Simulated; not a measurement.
# Ti2O: a line through an energy map

How does the energy of Ti₂O (P-3m1, No. 164; 3 atoms in the cell) vary with lattice constant c, at lattice constant a (and b) = 3.064 Å?

Program: an electronic-structure code. Level of theory: DFT PBE+U, scalar-relativistic, plane waves, PAW. These are calculated values, not measurements.

16 further runs of the same task are left out: 1 for a known fault of the program, 15 set aside as unsound or not needed. Runs told in other sessions of the task aren't counted.

**1. The system as given**

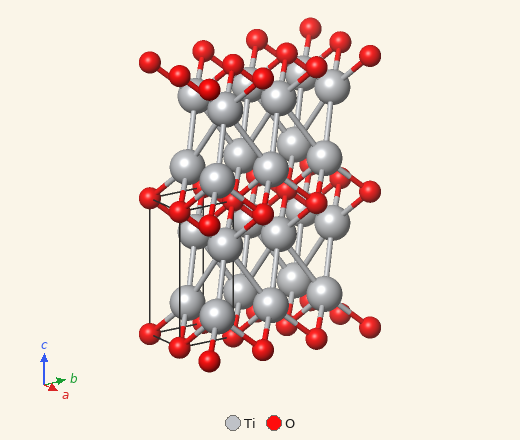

Start, viewed slightly off an axis; titanium light grey, oxygen red. 2×3×2 cells are drawn. Atoms on the faces are drawn again on the opposite ones.

As a file:

```
CELL_PARAMETERS angstrom
2.99382 0.00000 0.00000
-1.49691 2.59272 0.00000
0.00000 0.00000 4.88746
ATOMIC_POSITIONS crystal
Ti 0.66667 0.33333 0.26884
Ti 0.33333 0.66667 0.73116
O 0.00000 0.00000 0.00000
```

It is the result of an earlier relaxation at this level (volume 12.65 Å³/atom; gap on the mesh: none (metal)).

**2. The scan**

The energy is mapped over the lattice constants a and c of the conventional cell.

- lattice constant a (and b): 7 values from 2.784 to 3.203 Å
- lattice constant c: 7 values from 4.643 to 5.132 Å

Nothing else is relaxed (fractional coordinates fixed). Energies count from the relaxed crystal. Points are written as (first, second).

**3. Grid point (3.064 Å, 4.643 Å)**

Contents of input.yaml:

```yaml
crystal:
  lattice:
    - [3.0637, 0.0, 0.0]
    - [-1.53185, 2.6532420296, 0.0]
    - [0.0, 0.0, 4.6431]
  atoms:
    - { symbol: Ti, position: [0.6666666667, 0.3333333333, 0.2688408498] }
    - { symbol: Ti, position: [0.3333333333, 0.6666666667, 0.7311591502] }
    - { symbol: O, position: [0.0, 0.0, 0.0] }
basis:
  ecutwfc: 520.0
kpoints:
  mp_grid: { grid: [15, 15, 8] }
hamiltonian:
  xc: pbe
  pseudopotentials: { kind: paw, paw: { folder: soft_1 } }
  hubbard: { sites: [{ species: Ti, l: d, u_eff: 4.0 }] }
scf:
  occupations: { method: gaussian, width: 0.15 }
output:
  forces: true
  stress: true
  eigenvalues: true
```

The run is started by

```sh
dft run input.yaml --threads 2 --pin off --max-ram 4096MiB --backend cpu --events-out ev --progress --plain --runs-dir out
```

Output (excerpt; [...] marks lines left out):

```text
Warning: RAYON_NUM_THREADS=2 ignored (pool sized by the plan → 2); use --threads N
Ti: projections on atomic orbitals take those of the free atom [Ne] 3s2 3p6 3d2 4s2, of charge +0.00 (hamiltonian.pseudopotentials.projection_atoms); the dataset's partial waves leave at most 4.5e-7 of an orbital's norm unspanned inside its sphere
O: projections on atomic orbitals take those of the free atom [He] 2s2 2p4, of charge +0.00 (hamiltonian.pseudopotentials.projection_atoms); the dataset's partial waves leave at most 1.9e-8 of an orbital's norm unspanned inside its sphere
[...]
Pseudopotentials: kind: paw
Pseudopotential: Ti, paw, valence charge 12, recommended cutoff 420 eV (normal), <dir>
Pseudopotential: O, paw, valence charge 6, recommended cutoff 420 eV (normal), <dir>
Functional definition: PBE
[...]
Crystal: 3 atoms, lattice volume = 37.743 Å³
Basis set: ecut = 520 eV, 1037 PW (Γ), exchange–correlation on 48×48×72 points (8 copies of the dense FFT grid, shifted against one another)
Bands: 19, of which v1, the nominal top of the filled ones, is band 15 counted from 1 (14 counted from 0)
Symmetry: 12 space group operations
Space group: P-3m1 (ITA 164), of the structure as read, at distance tolerance 3.4e-5 Å
k-points: 192 of 1800
[...]
SCF iter   1: F=—  HF=-5564.024061 eV  |F-HF|=—  |Δ(HF+E_count)|=         —  Δρ=1.34e-1  dr2=1.29e1  ethr=3.10e-3  ⟨swp⟩=3.4  Hψ=13770  notcnv=0
[...]
SCF iter  10: F=-5561.563463 eV  HF=-5561.563463 eV  |F-HF|=2.17e-8  |Δ(HF+E_count)|=   1.38e-7  Δρ=1.14e-5  dr2=3.54e-8  ethr=3.33e-10  ⟨swp⟩=8.0  Hψ=17126  notcnv=0
[...]
SCF converged after 10 iterations
Free energy (F): -5561.563463 eV
[...]
E sigma→0 (E₀):  -5561.557821 eV
Entropy (-TS):   -0.011282 eV (-3.761 meV/atom)
Fermi energy:    15.277200 eV
[...]
--- Forces (eV/Å), atoms counted from 1 ---
  atom   1  Ti    -0.00000000     0.00000000    -0.51090910
  atom   2  Ti     0.00000000    -0.00000000     0.51090910
  atom   3  O     -0.00000000     0.00000000     0.00000000
[...]
--- Stress (GPa, compression-positive) ---
       -4.576945      -0.000000      -0.000000
       -0.000000      -4.576945      -0.000000
       -0.000000      -0.000000      13.076229
  P = ⅓ Tr σ = 1.3074 GPa (13.074 kbar)
--- Band table (eV; the first three rows and the last of 192) ---
  k-point 0: bands = ["-42.9622", "-42.8214", "-19.4866", "-19.0530", "-19.0530", "-18.9462", "-18.9462", "-18.7920", "-5.9211", "7.5871", "9.0253", "9.0253", "10.9809", "14.8431", "15.4112", "15.7545", "15.7545", "16.3346", "16.3346"]
[...]
Occupation matrices written to <dir>
```

Run time: 15 s. Hardware: 2 threads of Arm Neoverse N1, shared host; peak memory 0.56 GiB.

Energy on the map's scale: 34 meV/atom.

**4. Point (3.064 Å, 4.724 Å)**

input.yaml, as its differences from that of step 3:

```diff
@@ -4,3 +4,3 @@
     - [-1.53185, 2.6532420296, 0.0]
-    - [0.0, 0.0, 4.6431]
+    - [0.0, 0.0, 4.7245]
   atoms:
```

The run is started by

```sh
dft run input.yaml --threads 2 --pin off --max-ram 4096MiB --backend cpu --events-out ev --progress --plain --runs-dir out
```

Output (excerpt; [...] marks lines left out):

```text
Warning: RAYON_NUM_THREADS=2 ignored (pool sized by the plan → 2); use --threads N
Ti: projections on atomic orbitals take those of the free atom [Ne] 3s2 3p6 3d2 4s2, of charge +0.00 (hamiltonian.pseudopotentials.projection_atoms); the dataset's partial waves leave at most 4.5e-7 of an orbital's norm unspanned inside its sphere
O: projections on atomic orbitals take those of the free atom [He] 2s2 2p4, of charge +0.00 (hamiltonian.pseudopotentials.projection_atoms); the dataset's partial waves leave at most 1.9e-8 of an orbital's norm unspanned inside its sphere
[...]
Pseudopotentials: kind: paw
Pseudopotential: Ti, paw, valence charge 12, recommended cutoff 420 eV (normal), <dir>
Pseudopotential: O, paw, valence charge 6, recommended cutoff 420 eV (normal), <dir>
Functional definition: PBE
[...]
Crystal: 3 atoms, lattice volume = 38.404 Å³
[...]
SCF converged after 10 iterations
Free energy (F): -5561.604571 eV
[...]
E sigma→0 (E₀):  -5561.598440 eV
Entropy (-TS):   -0.012261 eV (-4.087 meV/atom)
Fermi energy:    14.978706 eV
[...]
--- Forces (eV/Å), atoms counted from 1 ---
  atom   1  Ti    -0.00000000    -0.00000000    -0.38250145
  atom   2  Ti     0.00000000     0.00000000     0.38250145
  atom   3  O     -0.00000000     0.00000000     0.00000000
[...]
--- Stress (GPa, compression-positive) ---
       -6.089129       0.000000       0.000000
        0.000000      -6.089129      -0.000000
        0.000000      -0.000000       6.923928
  P = ⅓ Tr σ = -1.7514 GPa (-17.514 kbar)
--- Band table (eV; the first three rows and the last of 192) ---
  k-point 0: bands = ["-43.2896", "-43.1650", "-19.7867", "-19.3753", "-19.3753", "-19.2820", "-19.2820", "-19.1497", "-6.1391", "7.3583", "8.8684", "8.8684", "10.6379", "14.5263", "15.0362", "15.4707", "15.4707", "16.0163", "16.0163"]
[...]
Occupation matrices written to <dir>
```

Wall time 15 s (2 threads of Arm Neoverse N1, shared host); peak memory 0.56 GiB.

On the map this point reads 21 meV/atom.

**5. Point (3.064 Å, 4.806 Å)**

input.yaml, as its differences from that of step 4:

```diff
@@ -4,3 +4,3 @@
     - [-1.53185, 2.6532420296, 0.0]
-    - [0.0, 0.0, 4.7245]
+    - [0.0, 0.0, 4.806]
   atoms:
```

The run is started by

```sh
dft run input.yaml --threads 2 --pin off --max-ram 4096MiB --backend cpu --events-out ev --progress --plain --runs-dir out
```

Output (excerpt; [...] marks lines left out):

```text
[...]
SCF converged after 11 iterations
Free energy (F): -5561.621443 eV
[...]
E sigma→0 (E₀):  -5561.614677 eV
Entropy (-TS):   -0.013531 eV (-4.510 meV/atom)
Fermi energy:    14.684462 eV
[...]
--- Forces (eV/Å), atoms counted from 1 ---
  atom   1  Ti    -0.00000000    -0.00000000    -0.27917617
  atom   2  Ti     0.00000000     0.00000000     0.27917617
  atom   3  O     -0.00000000    -0.00000000     0.00000000
[...]
--- Stress (GPa, compression-positive) ---
       -7.417037       0.000000       0.000000
        0.000000      -7.417037       0.000000
        0.000000      -0.000000       1.327458
  P = ⅓ Tr σ = -4.5022 GPa (-45.022 kbar)
--- Band table (eV; the first three rows and the last of 192) ---
  k-point 0: bands = ["-43.6085", "-43.4983", "-20.0801", "-19.6893", "-19.6893", "-19.6079", "-19.6079", "-19.4968", "-6.3450", "7.1383", "8.7217", "8.7217", "10.3065", "14.2130", "14.6730", "15.1873", "15.1873", "15.7056", "15.7056"]
[...]
Occupation matrices written to <dir>
```

It took 17 s on 2 threads of Arm Neoverse N1, shared host; peak memory 0.57 GiB.

Energy on the map's scale: 15 meV/atom.

**6. Point (3.064 Å, 4.887 Å)**

input.yaml, as its differences from that of step 5:

```diff
@@ -4,3 +4,3 @@
     - [-1.53185, 2.6532420296, 0.0]
-    - [0.0, 0.0, 4.806]
+    - [0.0, 0.0, 4.8874565689]
   atoms:
```

The run is started by

```sh
dft run input.yaml --threads 2 --pin off --max-ram 4096MiB --backend cpu --events-out ev --progress --plain --runs-dir out
```

Output (excerpt; [...] marks lines left out):

```text
Warning: RAYON_NUM_THREADS=2 ignored (pool sized by the plan → 2); use --threads N
Ti: projections on atomic orbitals take those of the free atom [Ne] 3s2 3p6 3d2 4s2, of charge +0.00 (hamiltonian.pseudopotentials.projection_atoms); the dataset's partial waves leave at most 4.5e-7 of an orbital's norm unspanned inside its sphere
O: projections on atomic orbitals take those of the free atom [He] 2s2 2p4, of charge +0.00 (hamiltonian.pseudopotentials.projection_atoms); the dataset's partial waves leave at most 1.9e-8 of an orbital's norm unspanned inside its sphere
[...]
Pseudopotentials: kind: paw
Pseudopotential: Ti, paw, valence charge 12, recommended cutoff 420 eV (normal), <dir>
Pseudopotential: O, paw, valence charge 6, recommended cutoff 420 eV (normal), <dir>
Functional definition: PBE
[...]
Crystal: 3 atoms, lattice volume = 39.729 Å³
[...]
SCF converged after 11 iterations
Free energy (F): -5561.616310 eV
[...]
E sigma→0 (E₀):  -5561.608818 eV
Entropy (-TS):   -0.014984 eV (-4.995 meV/atom)
Fermi energy:    14.394505 eV
[...]
--- Forces (eV/Å), atoms counted from 1 ---
  atom   1  Ti    -0.00000000    -0.00000000    -0.19946647
  atom   2  Ti     0.00000000     0.00000000     0.19946647
  atom   3  O     -0.00000000     0.00000000     0.00000000
[...]
--- Stress (GPa, compression-positive) ---
       -8.587149       0.000000       0.000000
        0.000000      -8.587149      -0.000000
        0.000000      -0.000000      -3.724736
  P = ⅓ Tr σ = -6.9663 GPa (-69.663 kbar)
--- Band table (eV; the first three rows and the last of 192) ---
  k-point 0: bands = ["-43.9190", "-43.8215", "-20.3670", "-19.9950", "-19.9950", "-19.9240", "-19.9240", "-19.8335", "-6.5393", "6.9268", "8.5844", "8.5844", "9.9866", "13.9034", "14.3213", "14.9057", "14.9057", "15.4024", "15.4024"]
[...]
Occupation matrices written to <dir>
```

Wall time 16 s (2 threads of Arm Neoverse N1, shared host); peak memory 0.57 GiB.

Energy on the map's scale: 17 meV/atom.

**7. Grid point (3.064 Å, 4.969 Å)**

input.yaml, as its differences from that of step 6:

```diff
@@ -4,3 +4,3 @@
     - [-1.53185, 2.6532420296, 0.0]
-    - [0.0, 0.0, 4.8874565689]
+    - [0.0, 0.0, 4.9689]
   atoms:
```

The run is started by

```sh
dft run input.yaml --threads 2 --pin off --max-ram 4096MiB --backend cpu --events-out ev --progress --plain --runs-dir out
```

Output (excerpt; [...] marks lines left out):

```text
Warning: RAYON_NUM_THREADS=2 ignored (pool sized by the plan → 2); use --threads N
Ti: projections on atomic orbitals take those of the free atom [Ne] 3s2 3p6 3d2 4s2, of charge +0.00 (hamiltonian.pseudopotentials.projection_atoms); the dataset's partial waves leave at most 4.5e-7 of an orbital's norm unspanned inside its sphere
O: projections on atomic orbitals take those of the free atom [He] 2s2 2p4, of charge +0.00 (hamiltonian.pseudopotentials.projection_atoms); the dataset's partial waves leave at most 1.9e-8 of an orbital's norm unspanned inside its sphere
[...]
Pseudopotentials: kind: paw
Pseudopotential: Ti, paw, valence charge 12, recommended cutoff 420 eV (normal), <dir>
Pseudopotential: O, paw, valence charge 6, recommended cutoff 420 eV (normal), <dir>
Functional definition: PBE
[...]
Crystal: 3 atoms, lattice volume = 40.391 Å³
[...]
SCF converged after 11 iterations
Free energy (F): -5561.591370 eV
[...]
E sigma→0 (E₀):  -5561.583105 eV
Entropy (-TS):   -0.016531 eV (-5.510 meV/atom)
Fermi energy:    14.108575 eV
[...]
--- Forces (eV/Å), atoms counted from 1 ---
  atom   1  Ti    -0.00000000     0.00000000    -0.14055808
  atom   2  Ti     0.00000000    -0.00000000     0.14055808
  atom   3  O      0.00000000    -0.00000000     0.00000000
[...]
--- Stress (GPa, compression-positive) ---
       -9.621056      -0.000000      -0.000000
       -0.000000      -9.621056       0.000000
       -0.000000       0.000000      -8.263076
  P = ⅓ Tr σ = -9.1684 GPa (-91.684 kbar)
--- Band table (eV; the first three rows and the last of 192) ---
  k-point 0: bands = ["-44.2216", "-44.1354", "-20.6480", "-20.2929", "-20.2929", "-20.2309", "-20.2309", "-20.1608", "-6.7221", "6.7238", "8.4566", "8.4566", "9.6773", "13.5978", "13.9803", "14.6268", "14.6268", "15.1061", "15.1061"]
[...]
Occupation matrices written to <dir>
```

Wall time 16 s (2 threads of Arm Neoverse N1, shared host); peak memory 0.58 GiB.

That is 25 meV/atom from the zero.

**8. The run at (3.064 Å, 5.132 Å)**

input.yaml, as its differences from that of step 7:

```diff
@@ -4,3 +4,3 @@
     - [-1.53185, 2.6532420296, 0.0]
-    - [0.0, 0.0, 4.9689]
+    - [0.0, 0.0, 5.1318]
   atoms:
@@ -23 +23,5 @@
   eigenvalues: true
+  write_density: true
+  write_potential: true
+  elf: true
+  volumetric_format: npy
```

The run is started by

```sh
dft run input.yaml --threads 2 --pin off --max-ram 4096MiB --backend cpu --events-out ev --progress --plain --runs-dir out
```

Output (excerpt; [...] marks lines left out):

```text
[...]
SCF converged after 11 iterations
Free energy (F): -5561.490131 eV
[...]
E sigma→0 (E₀):  -5561.480290 eV
Entropy (-TS):   -0.019682 eV (-6.561 meV/atom)
Fermi energy:    13.550372 eV
[...]
--- Forces (eV/Å), atoms counted from 1 ---
  atom   1  Ti    -0.00000000    -0.00000000    -0.07893585
  atom   2  Ti     0.00000000     0.00000000     0.07893585
  atom   3  O     -0.00000000    -0.00000000     0.00000000
[...]
--- Stress (GPa, compression-positive) ---
      -11.353612       0.000000       0.000000
        0.000000     -11.353612      -0.000000
        0.000000      -0.000000     -15.942585
  P = ⅓ Tr σ = -12.8833 GPa (-128.833 kbar)
--- Band table (eV; the first three rows and the last of 192) ---
  k-point 0: bands = ["-44.8051", "-44.7376", "-21.1944", "-20.8666", "-20.8666", "-20.8195", "-20.8195", "-20.7896", "-7.0547", "6.3424", "8.2273", "8.2273", "9.0871", "12.9990", "13.3287", "14.0792", "14.0792", "14.5319", "14.5319"]
[...]
Occupation matrices written to <dir>
```

Run time: 18 s. Hardware: 2 threads of Arm Neoverse N1, shared host; peak memory 0.58 GiB.

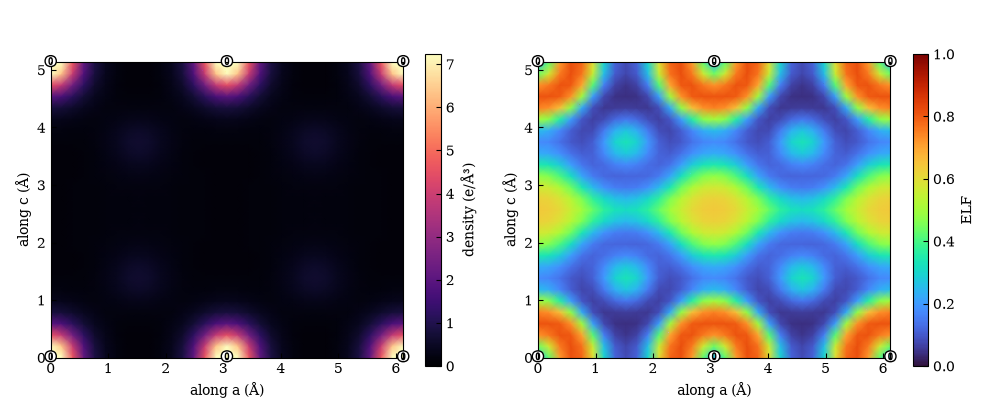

Density (left) and ELF (right) in a lattice plane of the grid's cell (edges 3.06 and 5.13 Å, at 0.000 of the third edge), which holds O. Only atoms in the plane are labelled; the density scale stops at 7.24 e/Å³. Both are smooth fields of the valence electrons: close to the nuclei they are not physical.

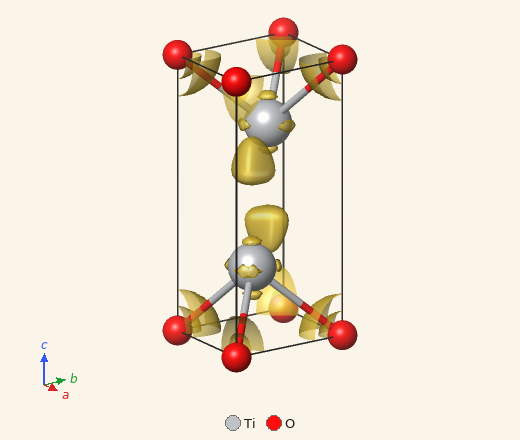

Surface of ELF = 0.76, drawn in one cell.

Maxima of ELF outside the ion cores: 0.85 between the atoms, 1.8 Å from Ti; 0.82 in the shell around O, 0.6 Å from O.

Energy on the map's scale: 59 meV/atom.

**9. What came out**

```
lattice constant c (Å)  step  energy (meV/atom)  slope (meV/atom per Å)  pressure (GPa)  largest force on an atom (eV/Å)
                 4.643     3                 34                    −221             1.3                             0.51
                 4.724     4                 21                    −117            −1.8                             0.38
                 4.806     5                 15                     −22            −4.5                             0.28
                 4.887     6                 17                      63            −7.0                             0.20
                 4.969     7                 25                     140            −9.2                             0.14
                 5.050     –                 39                     208           −11.1                             0.10
                 5.132     8                 59                     270           −12.9                             0.08
```

Energies count from the relaxed crystal. Rows without a step come from runs not printed here or follow by symmetry. Slopes come from the forces (and the stress, where the cell changes), not from differences of energies.

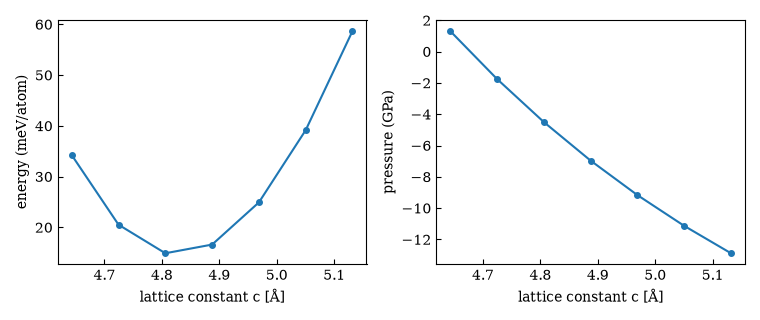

Energy and pressure along the line.

Of the points computed the energy is lowest at 4.806 Å, 15 meV/atom from the zero. Energies and slopes round the minimum, fitted together, put the minimum at 4.8268 Å, with a curvature of about 1100 meV/atom per Å². The highest point computed, at 5.132 Å, lies 44 meV/atom above the lowest. This is one cut through a surface in two coordinates; the map's lowest point lies off it. The final runs have no spin polarisation, so a magnetic state may lie lower.
